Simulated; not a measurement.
## Geometry relaxation of CH$_{4}$BClF$_{2}$

System: CH$_{4}$BClF$_{2}$.
Method: RKS PBE0-D4/def2-SVP.

The input holds or restrains some coordinates. Forces given for the steps count only the free coordinates. Figures and captions count atoms from 1; the log counts them from 0 in places.

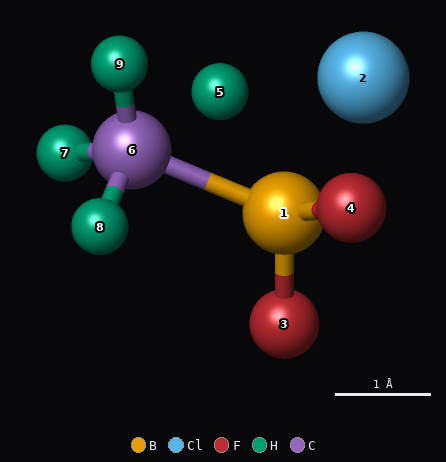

**Figure 1.** The structure as given in the input (ball-and-stick view, seen at a tilt; atoms are numbered from 1 in the order of the input). Bond lengths as drawn: B–C 1.75 Å, B–F 1.33 Å and C–H 1.09 to 1.10 Å.

### Summary

```tsv
quantity	value
outcome	converged under the restraints of the input
total energy	−19716.6904 eV
mean-field energy	−19716.5543 eV
dispersion energy	−0.1361 eV
SCF solution under orbital rotations	stable
largest force (length of the vector) at the end, held atoms and coordinates included	0.733 eV/Å
dipole moment	3.67 D
hardware	4 threads of Intel Xeon @ 2.50GHz, 180 GiB of memory available, shared host
wall time	25 s (CPU time 67 s)
peak memory	0.21 GiB
```

### Input
```yaml
crystal:
  periodic: [false, false, false]
  atoms:
    - {symbol: B, position_ang: [-0.710700, -0.177900, -0.501700]}
    - {symbol: Cl, position_ang: [-0.245600, -2.221200, -0.224000]}
    - {symbol: F, position_ang: [-0.610000, 0.064800, -1.806500]}
    - {symbol: F, position_ang: [-1.906600, 0.022400, 0.047100]}
    - {symbol: H, position_ang: [0.476700, -0.812400, 0.310800]}
    - {symbol: C, position_ang: [0.581600, 0.550100, 0.421600]}
    - {symbol: H, position_ang: [1.606600, 0.505600, 0.051200]}
    - {symbol: H, position_ang: [0.263900, 1.572800, 0.191600]}
    - {symbol: H, position_ang: [0.544300, 0.495800, 1.509900]}
basis:
  gaussian: {orbitals: def2-SVP}
hamiltonian: {xc: pbe0, dispersion: d4}
relax: {f_tol: 0.04, max_steps: 150, escape_saddle: false, constraints: [{distance: [0, 5]}, {distance: [1, 4]}, {distance: [0, 1]}, {distance: [4, 5]}]}
```

Launched with:
```bash
dft run in.yaml --threads 4 --pin off --events-out ev --progress --plain --max-ram 9574MiB
```

### The program's output
```
Functional definition: PBE0
  name "PBE0"
  cite "Adamo & Barone, J. Chem. Phys. 110, 6158 (1999) doi:10.1063/1.478522"
  cite "Perdew, Burke & Ernzerhof, Phys. Rev. Lett. 77, 3865 (1996) doi:10.1103/PhysRevLett.77.3865"
  parent pbe
  parameter a = 0.25
  parameter kappa = 0.804
  parameter beta = 0.06672455060314922
  exchange = (1 - a)*pbe_x(kappa = kappa, mu = beta*pi^2/3) + a*exact_x
  correlation = pbe_c(beta = beta)
998 factors; integrals over basis functions are off by at most 4.7e-4 eV
mean field evaluation 1: about -19712.1752 eV, gradient 4.7e1 eV
mean field evaluation 2: about -19710.6723 eV, gradient 5.5e1 eV
mean field evaluation 4: about -19716.3640 eV, gradient 1.1e0 eV
mean field evaluation 8: about -19716.4242 eV, gradient 7.0e-2 eV
mean field evaluation 16: about -19716.4242 eV, gradient 5.5e-6 eV
mean field -19716.42417636 eV, -724.5652242090 hartree, gradient 5.5e-6 eV, S^2 0.000000; 0 other end points of the search recorded, 0 dependent functions left out
the calculation of the forces begins
reference -19716.42419857 eV, -724.5652250252 hartree; 25, 25 occupied and 69, 69 virtual orbitals, 998 factors
relax step   1: F+E_penalty+E_count = -19716.56080820 eV  Δ(F+E_penalty+E_count) = +0.000e0 eV  max|allowed force component| = 4.807e-1 eV/Å  Δτ_max = 0.0000 Å  (27 SCF iters, accepted)
  distance B 0 - C 5 held at 1.747142 Å   reaction = -1.3491e-1 eV/Å
  distance Cl 1 - H 4 held at 1.671061 Å   reaction = +8.0699e-1 eV/Å
  distance B 0 - Cl 1 held at 2.113885 Å   reaction = +2.2548e-1 eV/Å
  distance H 4 - C 5 held at 1.371017 Å   reaction = +6.6508e-1 eV/Å
these checks for a lower state are left out or cut short: starts, cluster_reference, orbital_swaps, neighbouring_geometries, increment
998 factors; integrals over basis functions are off by at most 4.5e-4 eV
mean field -19716.50615928 eV, -724.5682370258 hartree, gradient 1.0e-5 eV, S^2 0.000000; 0 other end points of the search recorded, 0 dependent functions left out
the calculation of the forces begins
reference -19716.50618158 eV, -724.5682378453 hartree; 25, 25 occupied and 69, 69 virtual orbitals, 998 factors
relax step   2: F+E_penalty+E_count = -19716.64256994 eV  Δ(F+E_penalty+E_count) = -8.176e-2 eV  max|allowed force component| = 3.818e-1 eV/Å  Δτ_max = 0.0826 Å  (29 SCF iters, accepted)
  distance B 0 - C 5 held at 1.747142 Å   reaction = -3.1166e-1 eV/Å
  distance Cl 1 - H 4 held at 1.671061 Å   reaction = +4.4359e-1 eV/Å
  distance B 0 - Cl 1 held at 2.113885 Å   reaction = +3.1465e-1 eV/Å
  distance H 4 - C 5 held at 1.371017 Å   reaction = +6.6699e-1 eV/Å
these checks for a lower state are left out or cut short: starts, cluster_reference, orbital_swaps, neighbouring_geometries, increment
998 factors; integrals over basis functions are off by at most 4.3e-4 eV
mean field -19716.52641508 eV, -724.5689814128 hartree, gradient 1.0e-5 eV, S^2 0.000000; 0 other end points of the search recorded, 0 dependent functions left out
the calculation of the forces begins
reference -19716.52643734 eV, -724.5689822306 hartree; 25, 25 occupied and 69, 69 virtual orbitals, 998 factors
relax step   3: F+E_penalty+E_count = -19716.66095062 eV  Δ(F+E_penalty+E_count) = -1.838e-2 eV  max|allowed force component| = 5.685e-1 eV/Å  Δτ_max = 0.1146 Å  (29 SCF iters, accepted)
  distance B 0 - C 5 held at 1.747142 Å   reaction = -6.2952e-1 eV/Å
  distance Cl 1 - H 4 held at 1.671061 Å   reaction = -1.9624e-1 eV/Å
  distance B 0 - Cl 1 held at 2.113885 Å   reaction = +4.8651e-1 eV/Å
  distance H 4 - C 5 held at 1.371017 Å   reaction = +4.0716e-1 eV/Å
these checks for a lower state are left out or cut short: starts, cluster_reference, orbital_swaps, neighbouring_geometries, increment
998 factors; integrals over basis functions are off by at most 4.2e-4 eV
mean field evaluation 32: about -19716.4883 eV, gradient 2.5e-2 eV
mean field -19716.54585444 eV, -724.5696957960 hartree, gradient 8.9e-6 eV, S^2 0.000000; 0 other end points of the search recorded, 0 dependent functions left out
the calculation of the forces begins
reference -19716.54587656 eV, -724.5696966087 hartree; 25, 25 occupied and 69, 69 virtual orbitals, 998 factors
relax step   4: F+E_penalty+E_count = -19716.68222056 eV  Δ(F+E_penalty+E_count) = -2.127e-2 eV  max|allowed force component| = 3.512e-1 eV/Å  Δτ_max = 0.0563 Å  (30 SCF iters, accepted)
  distance B 0 - C 5 held at 1.747142 Å   reaction = -2.4919e-1 eV/Å
  distance Cl 1 - H 4 held at 1.671061 Å   reaction = -3.1700e-2 eV/Å
  distance B 0 - Cl 1 held at 2.113885 Å   reaction = +7.2444e-1 eV/Å
  distance H 4 - C 5 held at 1.371017 Å   reaction = +8.3034e-1 eV/Å
these checks for a lower state are left out or cut short: starts, cluster_reference, orbital_swaps, neighbouring_geometries, increment
998 factors; integrals over basis functions are off by at most 4.3e-4 eV
mean field -19716.55420816 eV, -724.5700027893 hartree, gradient 9.1e-6 eV, S^2 0.000000; 0 other end points of the search recorded, 0 dependent functions left out
the calculation of the forces begins
reference -19716.55423032 eV, -724.5700036039 hartree; 25, 25 occupied and 69, 69 virtual orbitals, 998 factors
relax step   5: F+E_penalty+E_count = -19716.69025417 eV  Δ(F+E_penalty+E_count) = -8.034e-3 eV  max|allowed force component| = 5.006e-2 eV/Å  Δτ_max = 0.0349 Å  (30 SCF iters, accepted)
  distance B 0 - C 5 held at 1.747142 Å   reaction = -4.3001e-1 eV/Å
  distance Cl 1 - H 4 held at 1.671061 Å   reaction = +8.4223e-2 eV/Å
  distance B 0 - Cl 1 held at 2.113885 Å   reaction = +5.0937e-1 eV/Å
  distance H 4 - C 5 held at 1.371017 Å   reaction = +7.6458e-1 eV/Å
these checks for a lower state are left out or cut short: starts, cluster_reference, orbital_swaps, neighbouring_geometries, increment
998 factors; integrals over basis functions are off by at most 4.3e-4 eV
mean field -19716.55426253 eV, -724.5700047874 hartree, gradient 1.5e-5 eV, S^2 0.000000; 0 other end points of the search recorded, 0 dependent functions left out
the calculation of the forces begins
reference -19716.55428470 eV, -724.5700056023 hartree; 25, 25 occupied and 69, 69 virtual orbitals, 998 factors
relax step   6: F+E_penalty+E_count = -19716.69033664 eV  Δ(F+E_penalty+E_count) = -8.248e-5 eV  max|allowed force component| = 2.687e-3 eV/Å  Δτ_max = 0.0016 Å  (23 SCF iters, accepted)
  distance B 0 - C 5 held at 1.747142 Å   reaction = -4.0838e-1 eV/Å
  distance Cl 1 - H 4 held at 1.671061 Å   reaction = +6.4882e-2 eV/Å
  distance B 0 - Cl 1 held at 2.113885 Å   reaction = +5.2938e-1 eV/Å
  distance H 4 - C 5 held at 1.371017 Å   reaction = +7.4139e-1 eV/Å
998 factors; integrals over basis functions are off by at most 4.3e-4 eV
mean field evaluation 64: about -19716.5543 eV, gradient 3.5e-4 eV
```

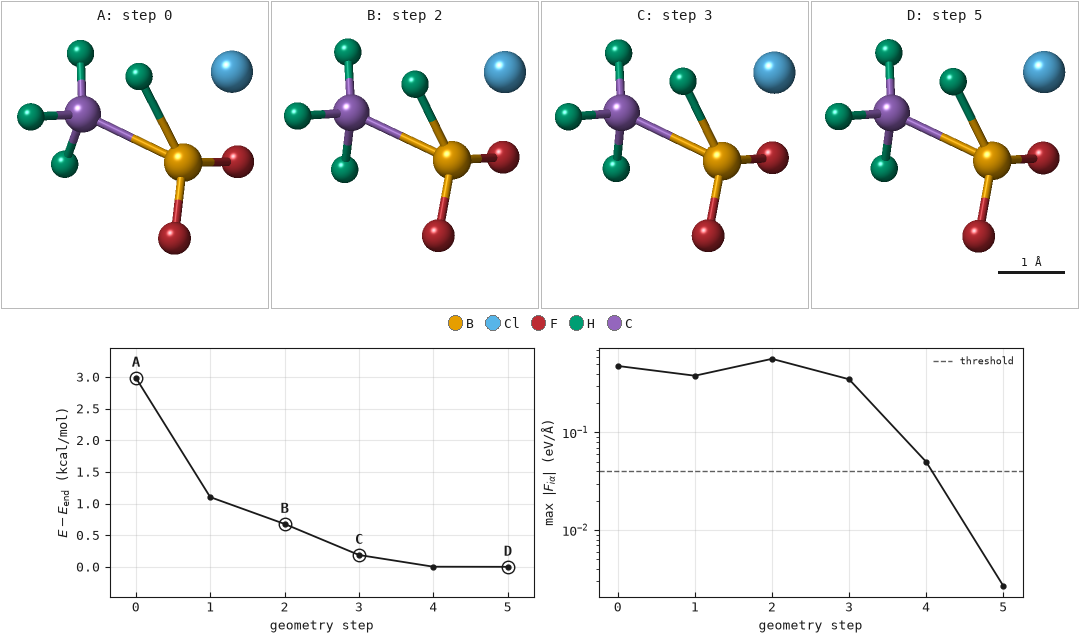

**Figure 2.** Frames of the restrained relaxation (ball-and-stick view, seen at a tilt) above the curves, on which the letters mark them (the first geometry is step 0 here and step 1 in the log).

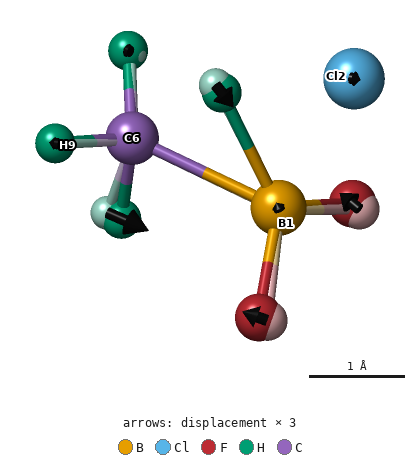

**Figure 3.** Start (faint) and end (solid) with the displacements as black arrows, magnified 3 times (ball-and-stick view, seen at a tilt). The two geometries are laid on each other by the best rigid fit. Over 5 geometry steps the energy falls by 2.99 kcal/mol. Largest force component: 0.48 eV/Å at the start, 0.0027 eV/Å at the end. The largest move after the best rigid fit is that of H8, 0.17 Å. By element the largest moves are H 0.17 Å, F 0.10 Å, Cl 0.04 Å, B 0.03 Å, C 0.02 Å. Among the contacts that change: B1–H5 1.572 → 1.442 Å, C6–H7 1.091 → 1.098 Å, C6–H8 1.095 → 1.102 Å. Among the angles that change: B1–C6–H8 93.6° → 84.3°, F3–B1–F4 116.4° → 120.1°, H7–C6–H8 103.8° → 107.6°. (Atoms are counted from 1 in the order of the input.)

```
mean field -19716.55426253 eV, -724.5700047874 hartree, gradient 1.5e-5 eV, S^2 0.000000; 1 other end points of the search recorded, 0 dependent functions left out
the calculation of the forces begins
reference -19716.55428470 eV, -724.5700056023 hartree; 25, 25 occupied and 69, 69 virtual orbitals, 998 factors
Total energy: -19716.69035881 eV, -724.5750062337 hartree
Atom 0 at    -0.686592    -0.191524    -0.486021 Å, force    -0.196163    -0.688962    -0.155332 eV/Å
Atom 1 at    -0.268323    -2.248929    -0.239761 Å, force    -0.078824     0.570807    -0.042253 eV/Å
Atom 2 at    -0.524937     0.096842    -1.775716 Å, force     0.000215     0.000351     0.002687 eV/Å
Atom 3 at    -1.848851     0.056243     0.113897 Å, force     0.001313     0.000422    -0.000571 eV/Å
Atom 4 at     0.393368    -0.795939     0.253625 Å, force     0.085384     0.669886     0.078611 eV/Å
Atom 5 at     0.600606     0.546991     0.436055 Å, force     0.187468    -0.553455     0.116229 eV/Å
Atom 6 at     1.630606     0.527783     0.057432 Å, force    -0.000484     0.000181    -0.000594 eV/Å
Atom 7 at     0.143693     1.494730     0.108511 Å, force     0.000893     0.000101     0.000720 eV/Å
Atom 8 at     0.560630     0.513803     1.531980 Å, force     0.000198     0.000671     0.000504 eV/Å
Dipole moment:     0.489003     0.468395     0.351835 e Å
```

### Trajectory as extended XYZ (Å, eV, eV/Å), 6 frames, from step=1 to step=6
```
9
Properties=species:S:1:pos:R:3:forces:R:3 step=1 energy=-19716.56081
B    -0.7107   -0.1779   -0.5017    0.0158  -0.4433  -0.0064
Cl   -0.2456   -2.2212   -0.2240    0.2772   0.7018   0.2098
F    -0.6100    0.0648   -1.8065    0.4101   0.0813  -0.0551
F    -1.9066    0.0224    0.0471    0.0925   0.0747   0.4066
H     0.4767   -0.8124    0.3108   -0.7786   0.1444  -0.5530
C     0.5816    0.5501    0.4216   -0.0124  -0.5015   0.0163
H     1.6066    0.5056    0.0512    0.3593  -0.0825  -0.0567
H     0.2639    1.5728    0.1916   -0.4256   0.1075  -0.3177
H     0.5443    0.4958    1.5099    0.0617  -0.0824   0.3561
9
Properties=species:S:1:pos:R:3:forces:R:3 step=2 energy=-19716.64257
B    -0.7031   -0.1982   -0.4972    0.0095  -0.3106   0.0034
Cl   -0.2472   -2.2443   -0.2256    0.0155   0.7242   0.0257
F    -0.5676    0.0975   -1.7902    0.1736  -0.1446   0.0170
F    -1.8771    0.0556    0.0815    0.0792  -0.1459   0.1500
H     0.4458   -0.8133    0.2883   -0.4991   0.5270  -0.3378
C     0.5828    0.5442    0.4235    0.3214  -0.3749   0.2214
H     1.6164    0.5123    0.0527    0.0557  -0.0181   0.0156
H     0.2007    1.5440    0.1469   -0.1854  -0.2337  -0.1409
H     0.5494    0.5022    1.5201    0.0297  -0.0234   0.0456
9
Properties=species:S:1:pos:R:3:forces:R:3 step=3 energy=-19716.66095
B    -0.6790   -0.1976   -0.4804   -0.6551  -0.5800  -0.4657
Cl   -0.2739   -2.2589   -0.2448   -0.1193   0.5551  -0.0711
F    -0.5146    0.0887   -1.7737   -0.0480   0.0169   0.1491
F    -1.8433    0.0478    0.1242    0.1257   0.0191  -0.0971
H     0.3551   -0.7837    0.2249    0.6157   0.5487   0.4549
C     0.6058    0.5469    0.4404    0.1010   0.0867   0.0412
H     1.6457    0.5314    0.0688   -0.2664  -0.0385   0.0013
H     0.1306    1.5059    0.0970    0.3294  -0.5685   0.2400
H     0.5738    0.5194    1.5435   -0.0830  -0.0394  -0.2526
9
Properties=species:S:1:pos:R:3:forces:R:3 step=4 energy=-19716.68222
B    -0.6876   -0.1842   -0.4863    0.1478  -0.9693   0.0531
Cl   -0.2757   -2.2435   -0.2449   -0.0814   0.4884  -0.0459
F    -0.5181    0.1013   -1.7670    0.0014   0.1006  -0.3504
F    -1.8382    0.0608    0.1175   -0.3512   0.0949   0.1353
H     0.3988   -0.7993    0.2569    0.0486   0.7638   0.0575
C     0.6037    0.5442    0.4382    0.2263  -0.8506   0.1439
H     1.6305    0.5345    0.0575    0.0646   0.0136  -0.0223
H     0.1271    1.4660    0.0962   -0.0574   0.3454  -0.0409
H     0.5599    0.5201    1.5318    0.0013   0.0131   0.0697
9
Properties=species:S:1:pos:R:3:forces:R:3 step=5 energy=-19716.69025
B    -0.6857   -0.1915   -0.4858   -0.2549  -0.6764  -0.1687
Cl   -0.2677   -2.2490   -0.2398   -0.0796   0.5748  -0.0433
F    -0.5263    0.0970   -1.7765    0.0092  -0.0051   0.0357
F    -1.8495    0.0562    0.1139    0.0501  -0.0083  -0.0154
H     0.3931   -0.7955    0.2534    0.0937   0.6653   0.0843
C     0.6011    0.5472    0.4366    0.1773  -0.5681   0.1041
H     1.6308    0.5273    0.0579    0.0079   0.0007  -0.0004
H     0.1443    1.4940    0.1081   -0.0049   0.0174  -0.0029
H     0.5602    0.5142    1.5323    0.0012  -0.0003   0.0065
9
Properties=species:S:1:pos:R:3:forces:R:3 step=6 energy=-19716.69034
B    -0.6866   -0.1915   -0.4860   -0.1962  -0.6890  -0.1553
Cl   -0.2683   -2.2489   -0.2398   -0.0788   0.5708  -0.0423
F    -0.5249    0.0968   -1.7757    0.0002   0.0004   0.0027
F    -1.8489    0.0562    0.1139    0.0013   0.0004  -0.0006
H     0.3934   -0.7959    0.2536    0.0854   0.6699   0.0786
C     0.6006    0.5470    0.4361    0.1875  -0.5535   0.1162
H     1.6306    0.5278    0.0574   -0.0005   0.0002  -0.0006
H     0.1437    1.4947    0.1085    0.0009   0.0001   0.0007
H     0.5606    0.5138    1.5320    0.0002   0.0007   0.0005
```

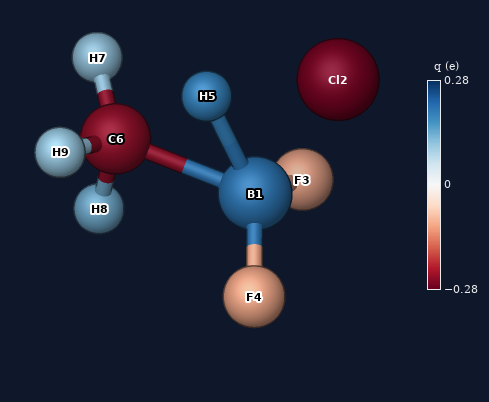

**Figure 4.** Mulliken charges, as the colour of each atom (ball-and-stick view, seen at a tilt; atoms are numbered from 1 in the order of the input). By element: B +0.20, Cl −0.27, F −0.11, H +0.11 to +0.19 and C −0.25 e.
